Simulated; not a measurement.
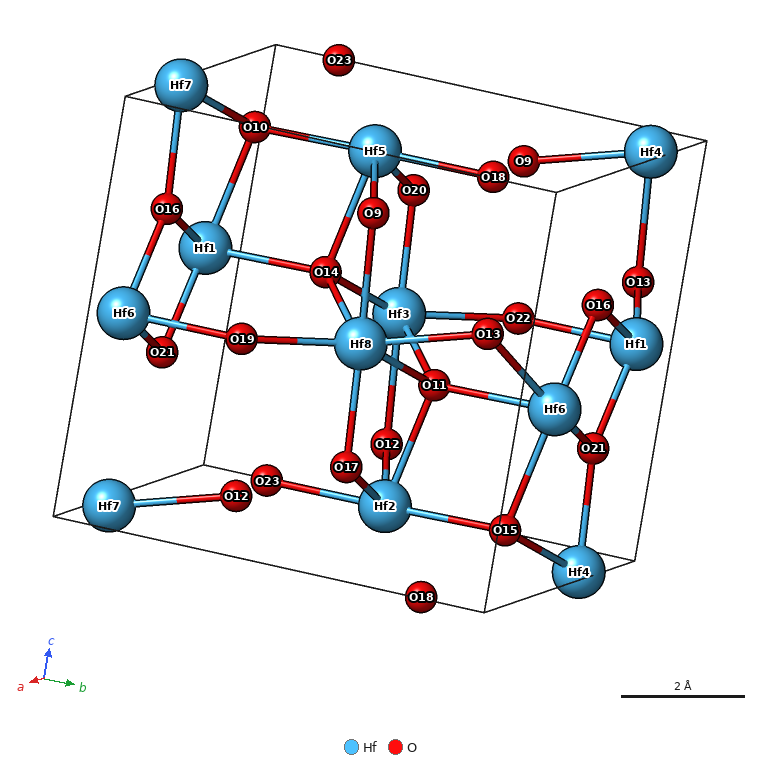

Figure 1. The structure (ball-and-stick view of the reduced cell, seen slightly off an axis; atoms are numbered from 1 in the order of the input).

# Field-gradient calculation of Hf$_{8}$O$_{15}$ (charge +1) (part 1 of 3)

The run: field-gradient calculation of Hf$_{8}$O$_{15}$ (defect cell, 23 atoms in the cell, total charge +1). Method and program: DFT, PBE, plane waves, PAW, spin-polarised.

The structure derives from a Materials Project entry. Figures and captions count atoms from 1; the log counts them from 0 in places.

### The program's output
```
Hf: output.efg is read without spin–orbit coupling, which moves field gradients at and beside such atoms by some per cent and up to a factor of two; PAW files take it under magnetization.noncollinear and magnetization.spin_orbit
Engine: dft, aarch64-unknown-linux-gnu
Pseudopotentials: kind: paw
Pseudopotential: Hf, paw, valence charge 26, recommended cutoff 420 eV (normal), Hf.paw
Pseudopotential: O, paw, valence charge 6, recommended cutoff 420 eV (normal), O.paw
Functional definition: PBE
  parameter kappa = 0.804
  parameter beta = 0.06672455060314922
  exchange = pbe_x(kappa = kappa, mu = beta*pi^2/3)
  correlation = pbe_c(beta = beta)
Crystal: 23 atoms, lattice volume = 273.033 Å³
Basis set: ecut = 420 eV, 5349 PW (Γ), exchange–correlation on 200×180×200 points (64 copies of the dense FFT grid, shifted against one another)
Bands: 180, of which v1, the nominal top of the filled ones, is band 149 counted from 1 (148 counted from 0)
Symmetry: 1 space group operations
Space group: P1 (ITA 1), of the structure as read, at distance tolerance 6.5e-5 Å
Magnetic group: BNS 1.1 (UNI 1), of the structure as read, at distance tolerance 6.5e-5 Å
k-points: 14 of 27 (time reversal used)
Non-local potential: Hf, projectors of the file, l = 0: 3, l = 1: 2, l = 2: 2, l = 3: 3
Non-local potential: O, projectors of the file, l = 0: 2, l = 1: 2, l = 2: 1
PAW form: soft (Blöchl's): semilocal exchange-correlation on the pseudo side does not see the compensation charge
PAW one-centre angular grid: Hf, 590 points (default); XC on 64 Gauss nodes
PAW one-centre angular grid: O, 110 points (default); XC on 64 Gauss nodes
Initial density: superposition of atomic densities (chi_scale 0.1, normalization cell, long waves kept (reshape's long-wave potential 0.13 eV rms))
Starting moments: Σ|m| = 2 μB on 4 of 23 sites
Initial wavefunctions: pseudopotential atomic-orbital guess
Functional: x = pbe(κ = 0.804, μ = 0.2195149727645171), c = pbe(β = 0.06672455060314922)
SCF iter   1: F=—  HF=-134345.852831 eV  |F-HF|=—  |Δ(HF+E_count)|=         —  Δρ=4.84e-2 (↑4.53e-2 ↓4.84e-2)  dr2=2.30e1  dr2_m=8.35e-2  M=0.676 μB ∫|m|=0.750 μB  β_m=0.30  ethr=3.10e-3  ⟨swp⟩=5.0  Hψ=14778  notcnv=0  defer=479
Mixer restart at iter 1: flushing history
preconditioner: auto → Resta (q_TF=auto, 2.767 Å⁻¹)  ε∞=4.8  [insulator: Δε(μ)=0.017 eV  Ē_g=19.213 eV  σ=0.005 eV  W_gap=0.69  n_scr=100 (ndim 8)  ℏωp=37.7 eV  f_vac=0.005  D(μ)=13.06/eV (n_scr^D=122)  ε∞_Penn≈4.8]
spin=Collinear: Resta preconditioning applied to the charge; magnetization (m = ρ↑ − ρ↓) channel mixes plain (no charge-response kernel on spin).
SCF iter   2: F=—  HF=-134341.543632 eV  |F-HF|=—  |Δ(HF+E_count)|=    4.31e0  Δρ=3.09e-2 (↑2.90e-2 ↓3.09e-2)  dr2=9.74e0  dr2_m=5.82e-2  M=0.999 μB ∫|m|=1.045 μB  β_m=0.51  ethr=3.10e-3  ⟨swp⟩=3.0  Hψ=10120  notcnv=0  defer=705
SCF iter   3: F=—  HF=-134338.564283 eV  |F-HF|=—  |Δ(HF+E_count)|=    2.98e0  Δρ=1.18e-2 (↑1.12e-2 ↓1.18e-2)  dr2=1.61e0  dr2_m=6.37e-3  M=1.000 μB ∫|m|=1.029 μB  β_m=0.54  ethr=3.10e-3  ⟨swp⟩=2.2  Hψ=7155  notcnv=0  defer=705
SCF iter   4: F=—  HF=-134338.246962 eV  |F-HF|=—  |Δ(HF+E_count)|=   3.17e-1  Δρ=4.22e-3 (↑4.17e-3 ↓4.22e-3)  dr2=1.59e-1  dr2_m=6.46e-4  M=1.000 μB ∫|m|=1.021 μB  β_m=0.77  ethr=5.43e-4  ⟨swp⟩=2.7  Hψ=9526  notcnv=0  defer=704
SCF iter   5: F=—  HF=-134338.340873 eV  |F-HF|=—  |Δ(HF+E_count)|=   9.39e-2  Δρ=1.92e-3 (↑1.92e-3 ↓1.80e-3)  dr2=4.04e-2  dr2_m=1.40e-4  M=1.000 μB ∫|m|=1.017 μB  β_m=0.69  ethr=5.37e-5  ⟨swp⟩=2.5  Hψ=8759  notcnv=0  defer=721
SCF iter   6: F=—  HF=-134338.331294 eV  |F-HF|=—  |Δ(HF+E_count)|=   9.58e-3  Δρ=5.15e-4 (↑5.15e-4 ↓5.07e-4)  dr2=2.45e-3  dr2_m=8.31e-5  M=1.000 μB ∫|m|=1.017 μB  β_m=0.80  ethr=1.36e-5  ⟨swp⟩=2.0  Hψ=9247  notcnv=0  defer=721
SCF iter   7: F=—  HF=-134338.335747 eV  |F-HF|=—  |Δ(HF+E_count)|=   4.45e-3  Δρ=2.51e-4 (↑2.51e-4 ↓2.47e-4)  dr2=7.37e-4  dr2_m=1.15e-6  M=1.000 μB ∫|m|=1.018 μB  β_m=0.90  ethr=8.24e-7  ⟨swp⟩=2.5  Hψ=9373  notcnv=0  defer=721
SCF iter   8: F=—  HF=-134338.336622 eV  |F-HF|=—  |Δ(HF+E_count)|=   8.75e-4  Δρ=2.02e-4 (↑2.02e-4 ↓2.01e-4)  dr2=3.63e-4  dr2_m=4.99e-6  M=1.000 μB ∫|m|=1.018 μB  β_m=0.71  ethr=2.48e-7  ⟨swp⟩=2.1  Hψ=9362  notcnv=0  defer=721
SCF iter   9: F=—  HF=-134338.336451 eV  |F-HF|=—  |Δ(HF+E_count)|=         —  Δρ=5.45e-5 (↑5.45e-5 ↓5.44e-5)  dr2=2.03e-5  dr2_m=2.11e-6  M=1.000 μB ∫|m|=1.018 μB  β_m=0.71  ethr=1.22e-7  ⟨swp⟩=2.0  Hψ=9327  notcnv=0  defer=721
Mixer restart at iter 9: flushing history
iteration 9: the input's own smearing fills from here on; a Gaussian of 0.005 eV has filled iterations ahead of it
SCF iter  10: F=—  HF=-134338.336370 eV  |F-HF|=—  |Δ(HF+E_count)|=   8.15e-5  S|Δr|=    0.00e0  Δρ=3.05e-5 (↑2.94e-5 ↓3.05e-5)  dr2=7.56e-6  dr2_m=2.88e-7  M=1.000 μB ∫|m|=1.018 μB  β_m=0.85  ethr=6.84e-9  ⟨swp⟩=2.0  Hψ=8491  notcnv=0  defer=721
SCF iter  11: F=—  HF=-134338.336379 eV  |F-HF|=—  |Δ(HF+E_count)|=   9.18e-6  S|Δr|=    0.00e0  Δρ=1.67e-5 (↑1.66e-5 ↓1.67e-5)  dr2=3.23e-6  dr2_m=1.83e-8  M=1.000 μB ∫|m|=1.018 μB  β_m=0.84  ethr=2.55e-9  ⟨swp⟩=2.0  Hψ=8449  notcnv=0  defer=721
SCF iter  12: F=—  HF=-134338.336380 eV  |F-HF|=—  |Δ(HF+E_count)|=   1.31e-6  S|Δr|=    0.00e0  Δρ=3.83e-6 (↑3.83e-6 ↓3.78e-6)  dr2=1.79e-7  dr2_m=5.20e-9  M=1.000 μB ∫|m|=1.018 μB  β_m=0.87  ethr=1.09e-9  ⟨swp⟩=2.0  Hψ=8365  notcnv=0  defer=721
SCF iter  13: F=—  HF=-134338.336380 eV  |F-HF|=—  |Δ(HF+E_count)|=   1.39e-7  S|Δr|=    0.00e0  Δρ=3.65e-6 (↑3.65e-6 ↓3.58e-6)  dr2=1.42e-7  dr2_m=2.62e-10  M=1.000 μB ∫|m|=1.018 μB  β_m=0.84  ethr=3.37e-11  ⟨swp⟩=16.2  Hψ=41520  notcnv=0
SCF iter  14: F=-134338.336380 eV  HF=-134338.336380 eV  |F-HF|=1.20e-8  |Δ(HF+E_count)|=   1.97e-8  S|Δr|=    0.00e0  Δρ=1.36e-6 (↑1.35e-6 ↓1.36e-6)  dr2=2.15e-8  dr2_m=1.36e-11  M=1.000 μB ∫|m|=1.018 μB  ethr=3.37e-11  ⟨swp⟩=6.0  Hψ=32097  notcnv=0
SCF 1 converged in 14 iterations: F = -134338.336380 eV  dr2 = 2.15e-8
  greatest PAW one-centre occupation: 0.999 electrons in one spin orbital (limit 2), on the Hf atom at site 1 (counted from 0), in its partial waves of l = 0
```

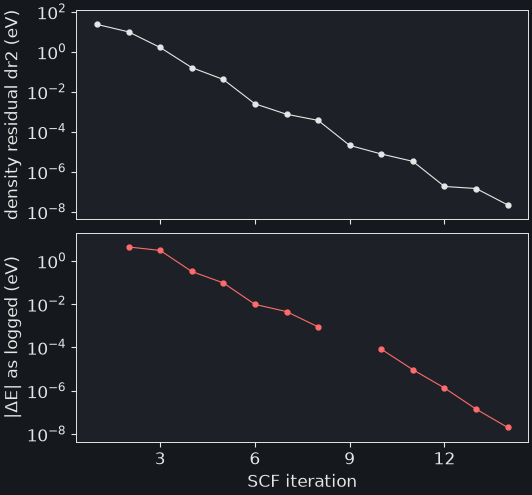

Figure 2. Convergence of the self-consistent field: density residual dr2 and size of the energy change against the SCF iteration. The residual falls at every step.

```
this state was not tested for a lower state beside it, because cold or Methfessel-Paxton smearing, or corrected tetrahedra, fill the levels in a way that the test cannot read (fill_not_monotonic; see scf.lower_state_search)
SCF converged after 14 iterations
Magnetization: 1.0000 μB (149.0000 up, 148.0000 down)
Absolute magnetization: 1.0210 μB (∫|ρ↑−ρ↓|, with the PAW one-centre terms)
Spin contamination: 0.0021 ħ² per cell (⟨S²⟩ above its minimum at these occupations)
Per-site moments (μB) at R_I (Å): [(0.03269924146878611, 0.8375622918092884), (0.00026842629805171026, 0.8375622918092889), (0.03744732426742831, 0.8375622918092887), (0.0015437687830999168, 0.8375622918092881), (0.0009371233444970423, 0.8375622918092884), (0.030297944154587433, 0.8375622918092887), (0.019420859552901997, 0.8375622918092887), (0.0024879995040893717, 0.8375622918092884), (0.0032284043602342724, 0.8786775940903759), (0.00030039032696692076, 0.8786775940903768), (0.0018028702227301313, 0.8786775940903763), (0.010711359149347946, 0.8786775940903763), (0.020520905879358307, 0.8786775940903763), (0.011654666733981793, 0.8786775940903765), (0.011972500525089575, 0.878677594090377), (0.029791136430215737, 0.8375622918092887), (0.0011860268670518454, 0.8375622918092884), (0.0036137288114168136, 0.8375622918092884), (0.02674883334111429, 0.8375622918092887), (-0.00040658574619823216, 0.8375622918092887), (0.0078651091708753, 0.8375622918092881), (0.01634650088629378, 0.8375622918092884), (0.009462293162593014, 0.8375622918092889)]
Free energy (F): -134338.336380 eV
Harris-Foulkes:  -134338.336380 eV  (|F-HF|=1.20e-8)
Internal energy: -134338.336380 eV  (E = F + TS)
E sigma→0 (E₀):  -134338.336380 eV
Fermi energy:    15.737659 eV
Step filling:    the computed levels leave a gap of 0.9025 eV = 180.5 smearing widths at the electron count; against every level under it full and every level over it empty, smearing changes F+E_penalty+E_count by +0.00e0 meV and its σ→0 estimate by +0.00e0 meV
--- Per-component energies (eV) ---
  E_band       = -24.054637
  E_kinetic    = 5992.221497
  E_local      = -49214.474468  (includes V_loc(G=0)·N_el)
  E_nonlocal   = -9224.377304
  E_hartree    = 22546.396877
  E_xc         = -3499.973668
  E_vxc        = -3533.045202  (∫ρ·V_xc dr)
  E_paw        = -57789.284844  (= ΣΔE_a)
  E_vpaw       = 10862.802023  (= ΣTr[D̂ρ^β])
  E_aug_tail   = 0.037170  (compensation charges beyond the density's cutoff)
  E_ewald      = -43148.881640
  E_smearing   = -0.000000  (= −TS)
  E_closure    = 0.000000  (closes the sum)
  E_deformation_potential = 23.305033  (in the stress; not in F)
  Σ components = -134338.336380   (vs F -134338.336380, Δ=0.00e0)
--- Forces (eV/Å), atoms counted from 1 ---
  atom   1  Hf    -0.29834997    -0.86148135    -1.04224450
  atom   2  Hf     0.05751705     0.00893367     0.03803319
  atom   3  Hf     1.19430144     0.92749472    -0.68252595
  atom   4  Hf    -0.13395373     0.01548725    -0.17973580
  atom   5  Hf     0.04305721    -0.21956879     0.01276988
  atom   6  Hf     0.66238922    -0.80512342     1.05700799
  atom   7  Hf    -0.83142985     1.20945624     0.80359478
  atom   8  Hf     0.11510695     0.17847939     0.27076193
  atom   9  O     -0.06408479     0.09441387     0.05921564
  atom  10  O     -0.19660651     0.06150953     0.03267779
  atom  11  O      0.25815031    -0.05561434    -0.05333791
  atom  12  O     -0.07391010    -0.96669715    -0.13588780
  atom  13  O     -0.09950883     1.45064355    -0.07273955
  atom  14  O     -0.49436180    -0.08949039     1.09574850
  atom  15  O      0.13187684    -0.06759357    -1.14069419
  atom  16  O      0.25046997    -0.10049676     0.25283814
  atom  17  O      0.04150636    -0.03645820    -0.18707768
  atom  18  O      0.56544100     0.10800230    -0.02958569
  atom  19  O     -1.39831193    -0.47769224    -0.29837265
  atom  20  O     -0.27035214     0.18605677     0.24019498
  atom  21  O      0.49169046    -0.17412056     0.12376267
  atom  22  O     -0.18329286    -0.03124596    -0.34491998
  atom  23  O      0.23266018    -0.35489650     0.18051376
  max |Σ_I F_I| component: 4.47e-6 eV/Å
--- Stress (GPa, compression-positive) ---
        9.521196       0.243204       0.152059
        0.243204       9.975739      -0.231439
        0.152059      -0.231439       9.317608
  P = ⅓ Tr σ = 9.6048 GPa (96.048 kbar)
```

The run behind this (23 atoms in its input) took 4.1 min on 4 threads of Arm Neoverse N1, with a peak memory of 2.1 GiB. Command: `dft run input.yaml --threads 4 --pin off --max-ram 8192MiB --backend cpu --events-out ev --progress --plain --runs-dir out`. The host was shared, so the time is rough. The program was a development build.
